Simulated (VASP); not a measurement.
# A VASP study of B2O3 (PBEsol + D3(BJ)): structure first, properties next, part 2 of 7

What structure does B2O3 take at this level, and what are its properties? The start is a cell from a database of measured crystal structures.

VASP 6.6.1; PBEsol with D3(BJ); plane waves and PAW (B, O).

So far: Set-up; Full relaxation (PBEsol + D3(BJ)).

### Step 2. Full relaxation (PBEsol + D3(BJ)) (continued)

Step by step (22 of 30):

| step | energy less that of the first step (eV) | largest force (eV/Å) | pressure (GPa) | volume (Å³) |
| --- | --- | --- | --- | --- |
| 1 | 0.0000 | 0.4246 | 1.72 | 135.77 |
| 2 | 0.0273 | 0.7869 | -2.75 | 137.70 |
| 4 | -0.0214 | 0.0986 | -0.83 | 136.67 |
| 5 | -0.0214 | 0.1031 | -0.86 | 136.68 |
| 7 | -0.0262 | 0.0898 | -0.06 | 135.93 |
| 8 | -0.0284 | 0.0766 | -0.05 | 135.71 |
| 9 | -0.0307 | 0.1559 | -0.01 | 135.31 |
| 11 | -0.0310 | 0.2045 | -0.07 | 135.10 |
| 12 | -0.0316 | 0.2008 | -0.03 | 135.05 |
| 13 | -0.0331 | 0.1892 | -0.05 | 134.89 |
| 15 | -0.0400 | 0.1243 | -0.13 | 133.96 |
| 16 | -0.0428 | 0.0772 | -0.26 | 132.72 |
| 18 | -0.0434 | 0.0393 | -0.16 | 132.87 |
| 19 | -0.0435 | 0.0350 | -0.08 | 132.85 |
| 20 | -0.0437 | 0.0261 | -0.06 | 132.83 |
| 22 | -0.0440 | 0.0199 | -0.01 | 132.76 |
| 23 | -0.0440 | 0.0268 | -0.03 | 132.76 |
| 24 | -0.0441 | 0.0212 | -0.05 | 132.75 |
| 26 | -0.0442 | 0.0396 | -0.20 | 132.68 |
| 27 | -0.0443 | 0.0260 | -0.14 | 132.71 |
| 29 | -0.0444 | 0.0117 | -0.03 | 132.60 |
| 30 | -0.0444 | 0.0094 | -0.02 | 132.58 |

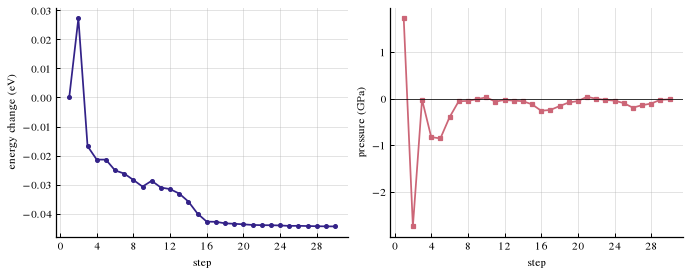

Energy and pressure along the relaxation.

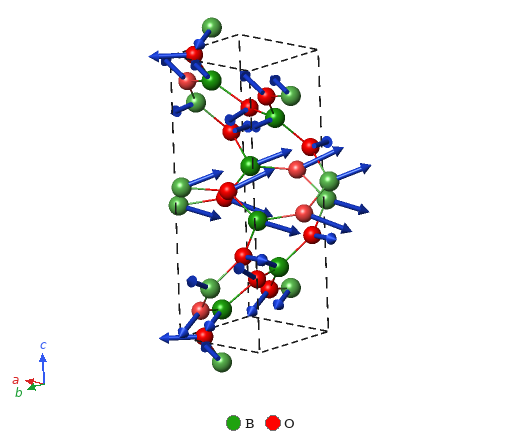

Displacements in the relaxation, exaggerated, measured against the changing cell; the longest in the cell stands for 0.05 Å. Some periodic images of atoms are drawn too.

| conventional cell, symmetrised | before | after | change |
| --- | --- | --- | --- |
| a (Å) | 4.336 | 4.326 | -0.2 % |
| b (Å) | 4.336 | 4.326 | -0.2 % |
| c (Å) | 8.340 | 8.182 | -1.9 % |
| volume (Å³/atom) | 9.05 | 8.84 | -2.4 % |

The atoms that moved most (Å, as changes of fractional coordinates times the final cell):

| atom | dx | dy | dz | length |
| --- | --- | --- | --- | --- |
| O11 | -0.023 | -0.041 | 0.020 | 0.051 |
| O8 | -0.024 | -0.041 | -0.020 | 0.051 |
| O7 | -0.023 | 0.041 | -0.020 | 0.051 |
| O10 | 0.047 | 0.000 | 0.020 | 0.051 |
| O12 | -0.024 | 0.041 | 0.020 | 0.051 |
| O9 | 0.047 | 0.000 | -0.020 | 0.051 |
| O14 | 0.022 | -0.038 | 0.000 | 0.044 |
| O13 | -0.044 | 0.000 | 0.000 | 0.044 |

Final coordinates:

```xyz
15
Lattice="4.3256 0.0000 0.0000 -2.1628 3.7460 0.0000 0.0000 0.0000 8.1819" Properties=species:S:1:pos:R:3 pbc="T T T"
B     1.1959    0.8979    1.8506
B     2.9500    0.5867    4.5779
B     2.3425    2.2614    7.3052
B     0.1797    1.4846    6.3313
B    -0.9669    2.8481    3.6040
B     0.7872    3.1594    0.8767
O     2.2566    0.5942    1.0285
O     2.6827    1.6572    3.7558
O     1.5490    1.4947    6.4831
O    -0.6137    2.2513    7.1533
O     0.0938    3.1519    4.4260
O     0.5199    2.0889    1.6988
O     0.6508    0.0000    2.7273
O    -0.3254    0.5636    5.4546
O     1.8374    3.1825    0.0000
```

This step gave:

```yaml
electrons: 72
bands: 51
irreducible_k_points: 17
symmetry_operations: 6
free_energy_toten: -126.3338 eV
fermi_energy: 0.5621 eV
pressure: -0.01811 GPa
metallic: no
valence_top_at_k: 0.3333, 0.1667, 0.3333
conduction_bottom_at_k: 0, 0, 0.3333
least_direct_gap_at_k: 0.3333, 0, 0.3333
scf_cycles_over_all_ionic_steps: 172
gap_on_the_k_mesh: 6.391 eV
least_direct_gap_on_the_k_mesh: 6.656 eV
```

It ends with a largest force of 0.009 eV/Å and a pressure of -0.02 GPa. The volume lies -2.4 % from that of the database's start, which holds the thermal and zero-point expansion of its experiment.

### Step 3. Second relaxation

A relaxation keeps the plane waves of the cell it began with, so it is repeated from the new cell, on a basis made for it.

INCAR

```
SYSTEM = B2O3
PREC = Accurate
ENCUT = 520
EDIFF = 1E-06
NELM = 100
ISMEAR = 0
SIGMA = 0.05
LREAL = .FALSE.
ALGO = Normal
GGA = PS
IVDW = 12
NBANDS = 51
LORBIT = 11
LWAVE = .FALSE.
LCHARG = .FALSE.
KPAR = 8
IBRION = 2
NSW = 60
ISIF = 3
EDIFFG = -0.01
```

POSCAR

```
B2O3
1.0
    4.3255551145      0.0000000000      0.0000000000
   -2.1627775572      3.7460406146      0.0000000000
    0.0000000000      0.0000000000      8.1818694140
B O
6 9
Direct
    0.3963102903      0.2396948250      0.2261794203
    0.7603051750      0.1566154653      0.5595127536
    0.8433845347      0.6036897097      0.8928460870
    0.2396948250      0.3963102903      0.7738205797
    0.1566154653      0.7603051750      0.4404872464
    0.6036897097      0.8433845347      0.1071539130
    0.6009926312      0.1586110921      0.1257087708
    0.8413889079      0.4423815392      0.4590421041
    0.5576184608      0.3990073688      0.7923754375
    0.1586110921      0.6009926312      0.8742912292
    0.4423815392      0.8413889079      0.5409578959
    0.3990073688      0.5576184608      0.2076245625
    0.1504456449      0.0000000000      0.3333333333
    0.0000000000      0.1504456449      0.6666666667
    0.8495543551      0.8495543551      0.0000000000
```

KPOINTS

```
Automatic mesh
0
Gamma
6 6 3
0 0 0
```

Potentials, in the order of the species: B and O (PBE family, release 64).

On the command line:

```bash
$ mpirun -np 8 vasp_std
```

Output:

```text
[banner, memory and clock lines left out]
running    8 mpi-ranks, on    1 nodes
 distrk:  each k-point on    1 cores,    8 groups
 distr:  one band on    1 cores,    1 groups

 POSCAR found type information on POSCAR B O
 POSCAR found :  2 types and      15 ions
 [... a notice as in an earlier step ...]

 [... a notice as in an earlier step ...]

 LDA part: xc-table for (Slater+PW92), standard interpolation
 POSCAR, INCAR and KPOINTS ok, starting setup
 FFT: planning ... GRIDC
 FFT: planning ... GRID_SOFT
 FFT: planning ... GRID
 WAVECAR not read
 entering main loop
       N       E                     dE             d eps       ncg     rms          rms(c)
DAV:   1     0.371992479711E+03    0.37199E+03   -0.40011E+04  1734   0.136E+03
DAV:   2    -0.110792547904E+03   -0.48279E+03   -0.46825E+03  2080   0.324E+02
DAV:   3    -0.134290420498E+03   -0.23498E+02   -0.23361E+02  2132   0.719E+01
DAV:   4    -0.134524010878E+03   -0.23359E+00   -0.23334E+00  2180   0.778E+00
DAV:   5    -0.134526543982E+03   -0.25331E-02   -0.25324E-02  2142   0.789E-01    0.207E+01
DAV:   6    -0.125588239463E+03    0.89383E+01   -0.28601E+01  1993   0.243E+01    0.798E+00
DAV:   7    -0.125277102140E+03    0.31114E+00   -0.74111E-01  2108   0.394E+00    0.471E+00
DAV:   8    -0.125167973732E+03    0.10913E+00   -0.36082E-01  2156   0.292E+00    0.483E-01
DAV:   9    -0.125164297723E+03    0.36760E-02   -0.20417E-02  2028   0.717E-01    0.194E-01
DAV:  10    -0.125164920343E+03   -0.62262E-03   -0.31037E-03  2236   0.251E-01    0.657E-02
DAV:  11    -0.125165068591E+03   -0.14825E-03   -0.23427E-04  2172   0.871E-02    0.181E-02
DAV:  12    -0.125165090819E+03   -0.22228E-04   -0.27588E-05  2084   0.260E-02    0.874E-03
DAV:  13    -0.125165095503E+03   -0.46839E-05   -0.85736E-06  1932   0.197E-02    0.298E-03
DAV:  14    -0.125165095559E+03   -0.56079E-07   -0.10893E-06  1396   0.753E-03
   1 F= -.12632720E+03 E0= -.12632720E+03  d E =-.126327E+03
 curvature:   0.00 expect dE= 0.000E+00 dE for cont linesearch  0.000E+00
 trial: gam= 0.00000 g(F)=  0.487E-04 g(S)=  0.149E-04 ort = 0.000E+00 (trialstep = 0.100E+01)
 search vector abs. value=  0.636E-04
 reached required accuracy - stopping structural energy minimisation
```

The job ended after 11 s (8 MPI ranks of Intel Xeon 6975P-C (Granite Rapids), shared host; peak memory 2.5 GiB).

Parts of OUTCAR (step 3):

```text
  LATTYP: Found a hexagonal cell.
 ALAT       =     4.3255551145
 C/A-ratio  =     1.8915189374

 Found     17 irreducible k-points:

   ENCUT  =  520.0 eV  38.22 Ry    6.18 a.u.   8.04  8.04 15.21*2*pi/ulx,y,z

   NELECT =      72.0000    total number of electrons

 E-fermi :   0.5671

 k-point     1 :       0.0000    0.0000    0.0000
  band No.  band energies     occupation
    ...
     32      -0.4364      2.00000
     33      -0.2406      2.00000
     34      -0.2406      2.00000
     35       0.0620      2.00000
     36       0.0677      2.00000
     37       6.8444      0.00000
     38       7.0515      0.00000
     39       7.0515      0.00000
     40       7.8427      0.00000
     41      10.2058      0.00000
    ...

 k-point     2 :       0.1667   -0.0000    0.0000
  band No.  band energies     occupation
    ...
     32      -0.3846      2.00000
     33      -0.2940      2.00000
     34      -0.2703      2.00000
     35       0.1052      2.00000
     36       0.1371      2.00000
     37       6.9183      0.00000
     38       7.2456      0.00000
     39       7.3838      0.00000
     40       8.3303      0.00000
     41       9.9805      0.00000
    ...

 Edisp (eV)   -1.16210

  Total       0.02551     0.02551    -0.05774     0.00000     0.00000     0.00000
  in kB       0.30828     0.30828    -0.69774     0.00000     0.00000     0.00000
  external pressure =       -0.03 kB  Pullay stress =        0.00 kB

  energy-cutoff  :      520.00
  volume of cell :      132.58
      direct lattice vectors                 reciprocal lattice vectors
     4.325555115  0.000000000  0.000000000     0.231184200  0.133474260  0.000000000
    -2.162777557  3.746040615  0.000000000     0.000000000  0.266948521  0.000000000
     0.000000000  0.000000000  8.181869414     0.000000000  0.000000000  0.122221457

 POSITION                                       TOTAL-FORCE (eV/Angst)
 -----------------------------------------------------------------------------------
      1.19586      0.89791      1.85057        -0.005975     -0.004237     -0.005765
      2.95002      0.58669      4.57786         0.006656     -0.003056     -0.005765
      2.34246      2.26145      7.30515        -0.000682      0.007293     -0.005765
      0.17968      1.48459      6.33130        -0.000682     -0.007293      0.005765
     -0.96692      2.84813      3.60401        -0.005975      0.004237      0.005765
      0.78724      3.15935      0.87672         0.006656      0.003056      0.005765
      2.25659      0.59416      1.02853        -0.000673      0.004472     -0.004496
      2.68270      1.65718      3.75582        -0.003536     -0.002819     -0.004496
      1.54905      1.49470      6.48311         0.004209     -0.001653     -0.004496
     -0.61373      2.25134      7.15334         0.004209      0.001653      0.004496
      0.09381      3.15188      4.42605        -0.000673     -0.004472      0.004496
      0.51992      2.08886      1.69876        -0.003536      0.002819      0.004496
      0.65076      0.00000      2.72729        -0.009034      0.000000      0.000000
     -0.32538      0.56358      5.45458         0.004517     -0.007823     -0.000000
      1.83740      3.18247      0.00000         0.004517      0.007823     -0.000000
 -----------------------------------------------------------------------------------
    total drift:                               -0.000004     -0.000003      0.000002

  FREE ENERGIE OF THE ION-ELECTRON SYSTEM (eV)
  ---------------------------------------------------
  free  energy   TOTEN  =      -126.3271972145 eV

  energy  without entropy=     -126.3271972145  energy(sigma->0) =     -126.32719721

 total charge
# of ion       s       p       d       tot
------------------------------------------
    1        0.722   1.418   0.000   2.140
    2        0.722   1.418   0.000   2.140
    3        0.722   1.418   0.000   2.140
    4        0.722   1.418   0.000   2.140
    5        0.722   1.418   0.000   2.140
    6        0.722   1.418   0.000   2.140
    7        1.550   3.694   0.000   5.243
    8        1.550   3.694   0.000   5.243
    9        1.550   3.694   0.000   5.243
   10        1.550   3.694   0.000   5.243
   11        1.550   3.694   0.000   5.243
   12        1.550   3.694   0.000   5.243
   13        1.548   3.712   0.000   5.260
   14        1.548   3.712   0.000   5.260
   15        1.548   3.712   0.000   5.260
--------------------------------------------------
tot         18.274  41.804   0.000  60.079

[... 5 parts as in an earlier step ...]

[... 7 further parts left out ...]
```

Little changed from the start: no atom moved by 0.005 Å and no cell edge by 0.1 %.

This step gave:

```yaml
free_energy_toten: -126.3272 eV
fermi_energy: 0.5671 eV
pressure: -0.002706 GPa
scf_cycles_over_all_ionic_steps: 14
gap_on_the_k_mesh: 6.390 eV
```

It ends with a largest force of 0.009 eV/Å and a pressure of 0.00 GPa. The volume moved by under 0.01 %: the run met its threshold at the first step.

### Step 4. Single point with fields (PBEsol + D3(BJ))

The relaxed cell gets a fresh self-consistent run, on a basis set for its own volume, to fix the density and to check the remaining stress.

INCAR, as its differences from that of step 3:

```diff
@@ -14,7 +14,5 @@
 LWAVE = .FALSE.
-LCHARG = .FALSE.
-KPAR = 8
-IBRION = 2
-NSW = 60
-ISIF = 3
-EDIFFG = -0.01
+LCHARG = .TRUE.
+ISIF = 2
+LELF = .TRUE.
+LVHAR = .TRUE.
```

POSCAR is that of step 3.

KPOINTS is that of step 3.

On the command line:

```bash
$ mpirun -np 8 vasp_std
```

Output:

```text
[banner, memory and clock lines left out]
running    8 mpi-ranks, on    1 nodes
 distrk:  each k-point on    8 cores,    1 groups
 distr:  one band on    1 cores,    8 groups

 POSCAR found type information on POSCAR B O
 POSCAR found :  2 types and      15 ions
 [... a notice as in an earlier step ...]

 [... a notice as in an earlier step ...]

 LDA part: xc-table for (Slater+PW92), standard interpolation
|                                                                             |
|           W    W    AA    RRRRR   N    N  II  N    N   GGGG   !!!           |
|           W    W   A  A   R    R  NN   N  II  NN   N  G    G  !!!           |
|           W    W  A    A  R    R  N N  N  II  N N  N  G       !!!           |
|           W WW W  AAAAAA  RRRRR   N  N N  II  N  N N  G  GGG   !            |
|           WW  WW  A    A  R   R   N   NN  II  N   NN  G    G                |
|           W    W  A    A  R    R  N    N  II  N    N   GGGG   !!!           |
|                                                                             |
|     The number of bands has been changed from the values supplied in        |
|     The orbitals not found in the WAVECAR file will be initialized with     |
|     random numbers, which is usually adequate. For correlated               |
|     calculations, however, you should redo the groundstate calculation.     |
|     I found NBANDS = 51. Now, NBANDS = 56.                                  |
|                                                                             |

 POSCAR, INCAR and KPOINTS ok, starting setup
 FFT: planning ... GRIDC
 FFT: planning ... GRID_SOFT
 FFT: planning ... GRID
 WAVECAR not read
 entering main loop
       N       E                     dE             d eps       ncg     rms          rms(c)
DAV:   1     0.352279672139E+03    0.35228E+03   -0.39351E+04  1904   0.123E+03
DAV:   2    -0.112712909693E+03   -0.46499E+03   -0.44962E+03  2360   0.304E+02
DAV:   3    -0.134335185296E+03   -0.21622E+02   -0.21497E+02  2368   0.639E+01
DAV:   4    -0.134524738137E+03   -0.18955E+00   -0.18939E+00  2408   0.656E+00
DAV:   5    -0.134526560956E+03   -0.18228E-02   -0.18226E-02  2336   0.625E-01    0.207E+01
DAV:   6    -0.125582665642E+03    0.89439E+01   -0.25114E+01  2200   0.221E+01    0.795E+00
DAV:   7    -0.125279343515E+03    0.30332E+00   -0.75689E-01  2320   0.380E+00    0.472E+00
DAV:   8    -0.125170054694E+03    0.10929E+00   -0.35796E-01  2336   0.277E+00    0.546E-01
DAV:   9    -0.125164322335E+03    0.57324E-02   -0.22489E-02  2264   0.722E-01    0.204E-01
DAV:  10    -0.125164914758E+03   -0.59242E-03   -0.39266E-03  2376   0.262E-01    0.742E-02
DAV:  11    -0.125165069510E+03   -0.15475E-03   -0.26787E-04  2352   0.919E-02    0.199E-02
DAV:  12    -0.125165089472E+03   -0.19962E-04   -0.31513E-05  2272   0.258E-02    0.101E-02
DAV:  13    -0.125165095346E+03   -0.58746E-05   -0.10329E-05  2192   0.196E-02    0.336E-03
DAV:  14    -0.125165095533E+03   -0.18710E-06   -0.11541E-06  1712   0.723E-03
   1 F= -.12632720E+03 E0= -.12632720E+03  d E =-.756128E-12
```

The job ended after 8.8 s (8 MPI ranks; peak memory 1.3 GiB; 65 s of CPU time).

From OUTCAR (step 4):

```text
 Found     17 irreducible k-points:

   k-points           NKPTS =     17   k-points in BZ     NKDIM =     17   number of bands    NBANDS=     56

   NELECT =      72.0000    total number of electrons

 E-fermi :   0.5565

 k-point     2 :       0.1667   -0.0000    0.0000
  band No.  band energies     occupation
    ...
     32      -0.3846      2.00000
     33      -0.2940      2.00000
     34      -0.2703      2.00000
     35       0.1052      2.00000
     36       0.1371      2.00000
     37       6.9183      0.00000
     38       7.2456      0.00000
     39       7.3838      0.00000
     40       8.3303      0.00000
     41       9.9804      0.00000
    ...

 k-point     4 :       0.5000   -0.0000    0.0000
  band No.  band energies     occupation
    ...
     32       0.0328      2.00000
     33       0.0701      2.00000
     34       0.0886      2.00000
     35       0.1895      2.00000
     36       0.2587      2.00000
     37       7.0873      0.00000
     38       8.1791      0.00000
     39       8.6022      0.00000
     40       9.0781      0.00000
     41       9.4222      0.00000
    ...

 Edisp (eV)   -1.16210

  Total       0.02488     0.02488    -0.05836     0.00000     0.00000     0.00000
  in kB       0.30067     0.30067    -0.70530     0.00000     0.00000     0.00000
  external pressure =       -0.03 kB  Pullay stress =        0.00 kB

 POSITION                                       TOTAL-FORCE (eV/Angst)
 -----------------------------------------------------------------------------------
      1.19586      0.89791      1.85057        -0.005977     -0.004247     -0.005760
      2.95002      0.58669      4.57786         0.006666     -0.003053     -0.005760
      2.34246      2.26145      7.30515        -0.000689      0.007299     -0.005760
      0.17968      1.48459      6.33130        -0.000689     -0.007299      0.005760
     -0.96692      2.84813      3.60401        -0.005977      0.004247      0.005760
      0.78724      3.15935      0.87672         0.006666      0.003053      0.005760
      2.25659      0.59416      1.02853        -0.000663      0.004441     -0.004492
      2.68270      1.65718      3.75582        -0.003514     -0.002795     -0.004492
      1.54905      1.49470      6.48311         0.004178     -0.001646     -0.004492
     -0.61373      2.25134      7.15334         0.004178      0.001646      0.004492
      0.09381      3.15188      4.42605        -0.000663     -0.004441      0.004492
      0.51992      2.08886      1.69876        -0.003514      0.002795      0.004492
      0.65076      0.00000      2.72729        -0.009116      0.000000     -0.000000
     -0.32538      0.56358      5.45458         0.004558     -0.007895      0.000000
      1.83740      3.18247      0.00000         0.004558      0.007895     -0.000000
 -----------------------------------------------------------------------------------
    total drift:                               -0.000004     -0.000003      0.000002

  FREE ENERGIE OF THE ION-ELECTRON SYSTEM (eV)
  ---------------------------------------------------
  free  energy   TOTEN  =      -126.3271971888 eV

  energy  without entropy=     -126.3271971888  energy(sigma->0) =     -126.32719719

[... 13 parts as in an earlier step ...]

[... 1 further part left out ...]
```

Numbers from this step:

```yaml
scf_cycles: 14
bands: 56
fermi_energy: 0.5565 eV
pressure: -0.003465 GPa
```

Valence electrons inside each PAW sphere by angular momentum. Sphere charges, by row:

| atom | s (e) | p (e) | d (e) | tot (e) |
| --- | --- | --- | --- | --- |
| B1 | 0.722 | 1.418 | 0 | 2.14 |
| B2 | 0.722 | 1.418 | 0 | 2.14 |
| B3 | 0.722 | 1.418 | 0 | 2.14 |
| B4 | 0.722 | 1.418 | 0 | 2.14 |
| B5 | 0.722 | 1.418 | 0 | 2.14 |
| B6 | 0.722 | 1.418 | 0 | 2.14 |
| O7 | 1.55 | 3.694 | 0 | 5.243 |
| O8 | 1.55 | 3.694 | 0 | 5.243 |
| O9 | 1.55 | 3.694 | 0 | 5.243 |
| O10 | 1.55 | 3.694 | 0 | 5.243 |
| O11 | 1.55 | 3.694 | 0 | 5.243 |
| O12 | 1.55 | 3.694 | 0 | 5.243 |
| O13 | 1.548 | 3.712 | 0 | 5.26 |
| O14 | 1.548 | 3.712 | 0 | 5.26 |
| O15 | 1.548 | 3.712 | 0 | 5.26 |

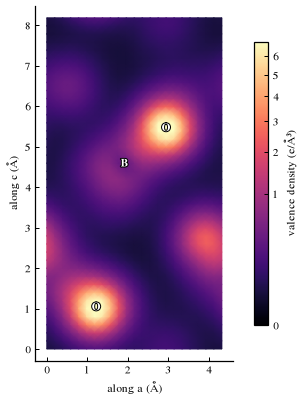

Valence density in the ac plane at fractional y = 0.150, with atoms of B and O within 0.2 Å of it. It is the smooth field of the valence electrons, not physical close to the nuclei. The map starts off the cell's origin, so that atoms lie inside it. The colour scale is stretched toward low values.

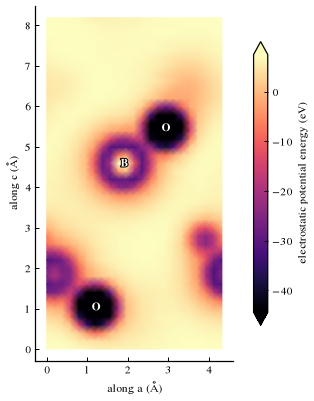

Electrostatic potential energy in the ac plane at fractional y = 0.150, with atoms of B and O within 0.2 Å of it. With pseudopotentials it is smooth inside the atoms' cores, unlike the true potential. The map starts off the cell's origin, so that atoms lie inside it.

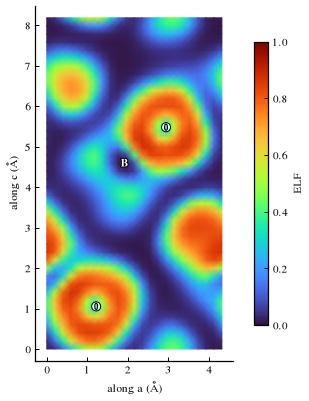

ELF in the ac plane at fractional y = 0.150, with atoms of B and O within 0.2 Å of it. It is the smooth field of the valence electrons, not physical close to the nuclei. The map starts off the cell's origin, so that atoms lie inside it.

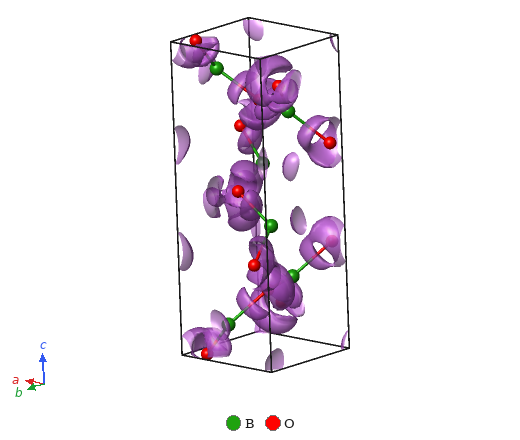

Surface of ELF = 0.82.

In this run the pressure is 0.00 GPa, small enough to go on.

(Part 2 of 7 ends here.)

[Lines on the potential files, build, host, timing and source positions are cut from VASP's logs without a mark.]

[Logs are printed without paths, hosts, clocks, repeated set-up lines and the standing remarks that a program may print on its own settings, such as how far it seeks lower states.]

[Hosts, paths, dates, database ids (printed as entryN), source tags and the programs' standing remarks are cut or masked in the printed files.]

[A measured line is paired with the nearest computed mode of its activity, which favours agreement.]

[In band tables of VASP the shares of atoms and orbitals are scaled to a sum of 1 inside the atoms' spheres.]
